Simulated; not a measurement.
# From PBE to G0W0: Bi2Te2Pb4S5 (Unnamed)

How far does one-shot GW move the PBE gap of Bi2Te2Pb4S5 (Unnamed)?

Main program and level: unnamed code; PBE, then G0W0 on it, plane waves, PAW.

## 1. Starting point

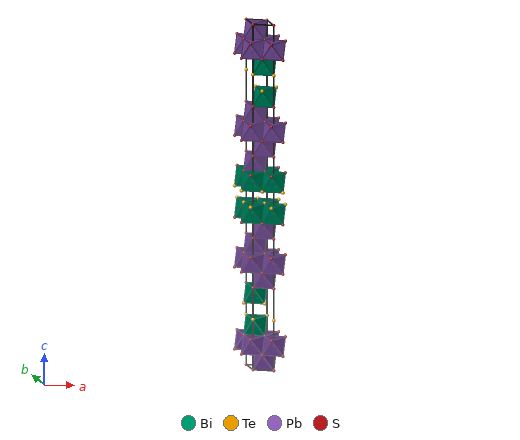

Start, viewed slightly off an axis; bismuth teal, tellurium orange, lead purple, sulfur red. This picture shows the conventional cell, with its axes. Bonds to atoms that aren't drawn are left out. Some periodic images of atoms are drawn too.

The cell and positions come from the Crystallography Open Database and are kept as given unless a step says otherwise. Spin-orbit coupling is left out unless a step names it.

## 2. The PBE band structure

Levels along a band path and on the mesh show where this functional puts the band edges.

This step: DFT, PBE, plane waves, PAW; PAW set soft_1.

input.yaml

```yaml
crystal:
  lattice:
    - [2.12239, 1.2253624378, 23.81981]
    - [-2.12239, 1.2253624378, 23.81981]
    - [0.0, -2.4507248757, 23.81981]
  atoms:
    - { symbol: Bi, position: [0.54632, 0.54632, 0.54632] }
    - { symbol: Bi, position: [0.45368, 0.45368, 0.45368] }
    - { symbol: Te, position: [0.85456, 0.85456, 0.85456] }
    - { symbol: Te, position: [0.14544, 0.14544, 0.14544] }
    - { symbol: Pb, position: [0.92812, 0.92812, 0.92812] }
    - { symbol: Pb, position: [0.07188, 0.07188, 0.07188] }
    - { symbol: Pb, position: [0.3094, 0.3094, 0.3094] }
    - { symbol: Pb, position: [0.6906, 0.6906, 0.6906] }
    - { symbol: S, position: [0.23765, 0.23765, 0.23765] }
    - { symbol: S, position: [0.76235, 0.76235, 0.76235] }
    - { symbol: S, position: [0.61879, 0.61879, 0.61879] }
    - { symbol: S, position: [0.38121, 0.38121, 0.38121] }
    - { symbol: S, position: [0.0, 0.0, 0.0] }
kpoints:
  mp_grid: { grid: [6, 6, 6] }
  band_path:
    path:
      - [[0.0, 0.0, 0.0], [0.5, 0.5, 0.5], [0.83156908, 0.16843092, 0.5]]
      - [[0.5, -0.16843092, 0.16843092], [0.5, 0.0, 0.0], [0.0, 0.0, 0.0], [0.33421546, -0.33421546, 0.0]]
      - [[0.66578454, 0.0, 0.33421546], [0.5, 0.0, 0.5], [0.0, 0.0, 0.0]]
    npoints: 10
hamiltonian:
  xc: pbe
  pseudopotentials: { kind: paw, paw: { folder: soft_1 } }
scf:
  occupations: { method: fermi_dirac, width: 0.02 }
  n_extra_bands: 8
output:
  eigenvalues: true
  forces: true
  stress: true
  write_density: true
  write_potential: true
  elf: true
  volumetric_format: npy
```

On the command line:

```bash
> dft run input.yaml --threads 2 --pin off --max-ram 92160MiB --backend cuda --events-out ev --progress --plain --runs-dir out --devices 1 --max-vram 13GiB
```

Numbers of over 12 decimals in the logs are rounded to 6 here.

What it wrote:

```text
basis.fft_grid_basis auto: the FFT boxes are laid along the combinations [[1, -1, 0], [0, 1, 0], [0, -1, 1]] of the cell's own vectors, 4.245, 23.946 and 4.245 Å long. The dense box has 30×162×30 points. Along the cell's own vectors, as sized, it would have 162×162×162, 29.16 times as many. Of the 12 symmetry operations that the crystal satisfies within crystal.symmetry.tolerance (time reversal apart; of a slab, thos [...]
scf.n_extra_bands = 8 over 74 filled bands (N_el = 148.0): the run solves 82 bands
GPUs: using 1 of 1 available (devices: 1).
Engine: dft, x86_64-unknown-linux-gnu
Pseudopotentials: kind: paw
Pseudopotential: Bi, paw, valence charge 15, recommended cutoff 420 eV (normal), soft_1/Bi.paw
Pseudopotential: Te, paw, valence charge 16, recommended cutoff 420 eV (normal), soft_1/Te.paw
Pseudopotential: Pb, paw, valence charge 14, recommended cutoff 420 eV (normal), soft_1/Pb.paw
Pseudopotential: S, paw, valence charge 6, recommended cutoff 420 eV (normal), soft_1/S.paw
Functional definition: PBE
  parameter kappa = 0.804
  parameter beta = 0.066725
  exchange = pbe_x(kappa = kappa, mu = beta*pi^2/3)
  correlation = pbe_c(beta = beta)
device memory: the entry about to start is reckoned to put 4.8 GiB on a device that reports 55.7 GiB free (of which the cap on the GPU budget leaves the run 13.0 GiB)
GPU FFT provider: cuFFT
GPU libraries: cuBLAS 13.8.2, cuFFT 12.4.0, cuSOLVER 12.3.4
Crystal: 13 atoms, lattice volume = 371.689 Å³
Basis set: ecut = 420 eV, 7219 PW (Γ), FFT grids on a1−a2, a2, −a2+a3, exchange–correlation on 60×324×60 points (8 copies of the dense FFT grid, shifted against one another)
Bands: 82, of which v1, the nominal top of the filled ones, is band 74 counted from 1 (73 counted from 0)
Symmetry: 12 space group operations
Space group: R-3m (ITA 166), of the structure as read, at distance tolerance 7.2e-5 Å
k-points: 32 of 216
Non-local potential: Bi, projectors of the file, l = 0: 2, l = 1: 2, l = 2: 2, l = 3: 1
Non-local potential: Te, projectors of the file, l = 0: 2, l = 1: 2, l = 2: 2, l = 3: 1
Non-local potential: Pb, projectors of the file, l = 0: 2, l = 1: 2, l = 2: 2, l = 3: 1
Non-local potential: S, projectors of the file, l = 0: 2, l = 1: 2, l = 2: 1
PAW form: soft (Blöchl's): semilocal exchange-correlation on the pseudo side does not see the compensation charge
PAW one-centre angular grid: Bi, 590 points (default); XC on 64 Gauss nodes
PAW one-centre angular grid: Te, 590 points (default); XC on 64 Gauss nodes
PAW one-centre angular grid: Pb, 590 points (default); XC on 64 Gauss nodes
PAW one-centre angular grid: S, 110 points (default); XC on 64 Gauss nodes
Initial density: superposition of atomic densities (chi_scale 0.1, normalization cell, long waves of neutral atoms (reshape's long-wave potential 7.55 eV rms, cloud 2.53 Å wide))
Initial wavefunctions: pseudopotential atomic-orbital guess
GPU buffer pool allocated for 145800 grid points (all kernels)
GPU transforms: local potential and band sums: pruned to the plane-wave sphere, on 30×162×30
Functional: x = pbe(κ = 0.804, μ = 0.219515), c = pbe(β = 0.066725)
SCF iter   1: F=—  HF=-90911.678538 eV  |F-HF|=—  |Δ(HF+E_count)|=         —  Δρ=2.72e-2  dr2=6.46e0  ethr=3.10e-3  ⟨swp⟩=7.4  Hψ=11630  notcnv=0
preconditioner: auto → Resta (q_TF=auto, 2.340 Å⁻¹)  ε∞=4.0  [insulator: Δε(μ)=0.699 eV  Ē_g=11.490 eV  σ=0.020 eV  W_gap=1.00  n_scr=88 (ndim 8)  ℏωp=20.0 eV  f_vac=0.001  D(μ)=0.00/eV (n_scr^D=0)  ε∞_Penn≈4.0]
SCF iter   2: F=—  HF=-90910.262605 eV  |F-HF|=—  |Δ(HF+E_count)|=    1.42e0  Δρ=1.32e-2  dr2=1.23e0  ethr=3.10e-3  ⟨swp⟩=2.9  Hψ=3867  notcnv=0  defer=65
SCF iter   3: F=—  HF=-90910.020745 eV  |F-HF|=—  |Δ(HF+E_count)|=   2.42e-1  Δρ=3.88e-3  dr2=9.02e-2  ethr=8.30e-4  ⟨swp⟩=3.0  Hψ=3747  notcnv=0  defer=65
SCF iter   4: F=—  HF=-90910.027086 eV  |F-HF|=—  |Δ(HF+E_count)|=   6.34e-3  Δρ=9.37e-4  dr2=1.44e-2  ethr=6.09e-5  ⟨swp⟩=3.6  Hψ=4869  notcnv=0  defer=66
SCF iter   5: F=—  HF=-90910.028722 eV  |F-HF|=—  |Δ(HF+E_count)|=   1.64e-3  Δρ=2.63e-4  dr2=5.27e-4  ethr=9.71e-6  ⟨swp⟩=2.0  Hψ=4011  notcnv=0  defer=66
SCF iter   6: F=—  HF=-90910.028961 eV  |F-HF|=—  |Δ(HF+E_count)|=   2.39e-4  Δρ=9.62e-5  dr2=1.18e-4  ethr=3.56e-7  ⟨swp⟩=2.3  Hψ=4663  notcnv=0  defer=66
SCF iter   7: F=—  HF=-90910.029008 eV  |F-HF|=—  |Δ(HF+E_count)|=   4.70e-5  Δρ=3.30e-5  dr2=9.47e-6  ethr=7.97e-8  ⟨swp⟩=2.0  Hψ=3433  notcnv=0  defer=66
SCF iter   8: F=—  HF=-90910.029453 eV  |F-HF|=—  |Δ(HF+E_count)|=   4.45e-4  Δρ=1.09e-5  dr2=1.14e-6  ethr=6.40e-9  ⟨swp⟩=2.4  Hψ=4250  notcnv=0  defer=66
SCF iter   9: F=-90910.029453 eV  HF=-90910.029453 eV  |F-HF|=9.02e-8  |Δ(HF+E_count)|=   5.33e-7  Δρ=3.23e-6  dr2=6.89e-8  ethr=6.76e-11  ⟨swp⟩=17.2  Hψ=27756  notcnv=0
SCF 1 converged in 9 iterations: F = -90910.029453 eV  dr2 = 6.89e-8
  greatest PAW one-centre occupation: 0.998 electrons in one spin orbital (limit 2), on the Te atom at site 3 (counted from 0), in its partial waves of l = 2
device memory: the entry about to start is reckoned to put 3.8 GiB on a device that reports 52.3 GiB free (of which the cap on the GPU budget leaves the run 13.0 GiB)
NSCF: frozen V_eff on 73 k-points
SCF converged after 9 iterations
Free energy (F): -90910.029453 eV
Harris-Foulkes:  -90910.029453 eV  (|F-HF|=9.02e-8)
Internal energy: -90910.029453 eV  (E = F + TS)
E sigma→0 (E₀):  -90910.029453 eV
Entropy (-TS):   -0.000000 eV (-0.000 meV/atom)
Fermi energy:    8.549283 eV
--- Per-component energies (eV) ---
  E_band       = -992.993365
  E_kinetic    = 2538.394104
  E_local      = -11774.204488  (includes V_loc(G=0)·N_el)
  E_nonlocal   = 2341.136013
  E_hartree    = 4908.784176
  E_xc         = -1819.766259
  E_vxc        = -1434.589866  (∫ρ·V_xc dr)
  E_paw        = -75267.895428  (= ΣΔE_a)
  E_vpaw       = -2481.291322  (= ΣTr[D̂ρ^β])
  E_aug_tail   = 0.000565  (compensation charges beyond the density's cutoff)
  E_ewald      = -11836.478137
  E_smearing   = -0.000000  (= −TS)
  E_closure    = 0.000000  (closes the sum)
  Σ components = -90910.029453   (vs F -90910.029453, Δ=0.00e0)
--- Forces (eV/Å), atoms counted from 1 ---
  atom   1  Bi    -0.00000000    -0.00000000     0.03150664
  atom   2  Bi     0.00000000     0.00000000    -0.03150664
  atom   3  Te    -0.00000000     0.00000000    -0.02521726
  atom   4  Te     0.00000000    -0.00000000     0.02521726
  atom   5  Pb     0.00000000     0.00000000    -0.02765773
  atom   6  Pb    -0.00000000    -0.00000000     0.02765773
  atom   7  Pb     0.00000000     0.00000000    -0.01050657
  atom   8  Pb    -0.00000000    -0.00000000     0.01050657
  atom   9  S     -0.00000000    -0.00000000     0.00766667
  atom  10  S      0.00000000     0.00000000    -0.00766667
  atom  11  S     -0.00000000    -0.00000000     0.01281476
  atom  12  S      0.00000000     0.00000000    -0.01281476
  atom  13  S     -0.00000000    -0.00000000     0.00000000
  max |Σ_I F_I| component: 8.67e-18 eV/Å
--- Stress (GPa, compression-positive) ---
        1.068986       0.000000       0.000000
        0.000000       1.068986      -0.000000
        0.000000      -0.000000       1.143625
  P = ⅓ Tr σ = 1.0939 GPa (10.939 kbar)
--- Band table (eV; the first three rows and the last of 32) ---
  k-point 0: bands = [... 70 lower, 7.5363, 7.5923, 7.7980, 8.3454, 8.7522, 9.3886, 9.7658, 9.8784, ... 4 higher]
  k-point 1: bands = [... 70 lower, 7.3914, 7.5095, 7.5292, 7.9783, 9.4563, 9.8115, 10.1002, 10.2297, ... 4 higher]
  k-point 2: bands = [... 70 lower, 7.1417, 7.2187, 7.4647, 7.9503, 9.3605, 9.9074, 10.2625, 10.4244, ... 4 higher]
  k-point 31: bands = [... 70 lower, 7.5358, 7.5358, 8.0168, 8.1415, 9.0053, 9.1174, 9.8967, 9.9009, ... 4 higher]
```

Elapsed: 12 s, on 1 × NVIDIA H100 80GB HBM3 (shared by 6 runs) with 2 threads of AMD EPYC 7R13 (Zen 3), shared host; peak memory 1.4 GiB; 15 s of CPU time.

The column dr2 measures how far the density is from self-consistency, as an energy; F and HF (Harris–Foulkes) agree once it is small.

This step gave:

* pressure: 1.094 GPa
* filled bands: 74
* gap: 0.4067 eV
* valence top at: Γ
* conduction bottom at: Γ
* least direct gap: 0.4067 eV

Over mesh and path the gap is 0.407 eV, direct, at k = Γ.

Electronic bands along the path, in eV, zero at the top of the highest nominally filled band:

```
     point  band 71  band 72  band 73  band 74  band 75  band 76  band 77  band 78
         Γ    -0.81    -0.75    -0.55     0.00     0.41     1.04     1.42     1.53
         T    -0.81    -0.81    -0.33    -0.20     0.66     0.77     1.55     1.56
        H2    -1.15    -1.11    -0.92    -0.84     1.74     1.76     2.16     2.28
jump to H0    -1.15    -1.11    -0.92    -0.84     1.74     1.76     2.16     2.28
         L    -1.30    -1.24    -1.10    -0.30     0.74     1.52     1.84     1.94
         Γ    -0.81    -0.75    -0.55     0.00     0.41     1.04     1.42     1.53
        S0    -1.22    -1.03    -0.95    -0.83     1.73     1.77     2.15     2.31
jump to S2    -1.22    -1.03    -0.95    -0.83     1.73     1.77     2.15     2.31
         F    -1.50    -1.35    -0.86    -0.37     0.87     1.28     1.86     2.09
         Γ    -0.81    -0.75    -0.55     0.00     0.41     1.04     1.42     1.53
```

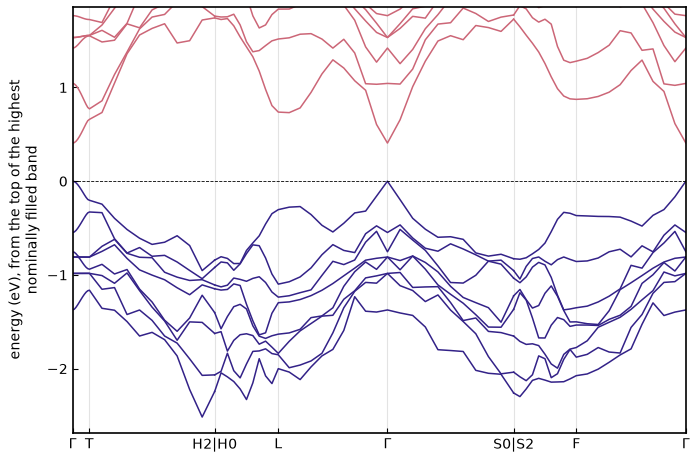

Electronic bands along the path; lines of filled and empty bands in two colours.

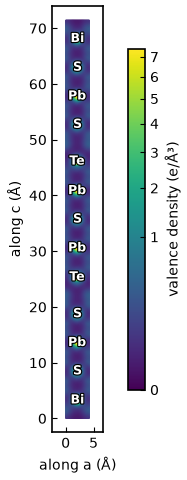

Valence density in the ac plane of the conventional cell at fractional y = 0.000, with atoms of Bi and Te and Pb and S within 0.2 Å of it. It is the smooth field of the valence electrons, not physical close to the nuclei. The map starts off the cell's origin, so that atoms lie inside it. The colour scale is stretched toward low values.

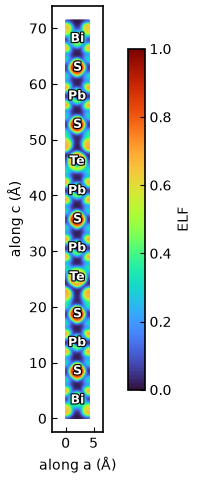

ELF in the ac plane of the conventional cell at fractional y = 0.000, with atoms of Bi and Te and Pb and S within 0.2 Å of it. It is the smooth field of the valence electrons, not physical close to the nuclei. The map starts off the cell's origin, so that atoms lie inside it.

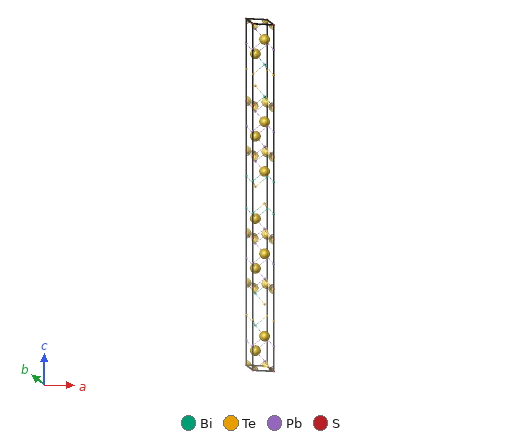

Surface of ELF = 0.78. Bonds to atoms that aren't drawn are left out.

[end of part 1 of 2]

[Paths, hosts, dates, memory and timing lines, banners, echoed tables and standing remarks are left out of the program output.]

[Logs are printed without paths, hosts, clocks, repeated set-up lines and the standing remarks that a program may print on its own settings, such as how far it seeks lower states.]

[Runs of the session that timed out or met a known fault of the program may be left out.]

[Cells called generated may have been cut or substituted from an entry of the Crystallography Open Database or the Materials Project.]

[Hosts, paths, dates, database ids (printed as entryN), source tags and the programs' standing remarks are cut or masked in the printed files.]

[Where an RPA ε∞ is given, it is that of the G0W0 mesh and is not shown converged in it. Names of k-points follow the symmetry that the program found, which can be lower than the space group named. Band edges on a path are those of the sampled points; other points can move an edge, and change direct to indirect where valleys lie close.]

[Hybrid gaps are those of their k-mesh and are not shown converged in it.]
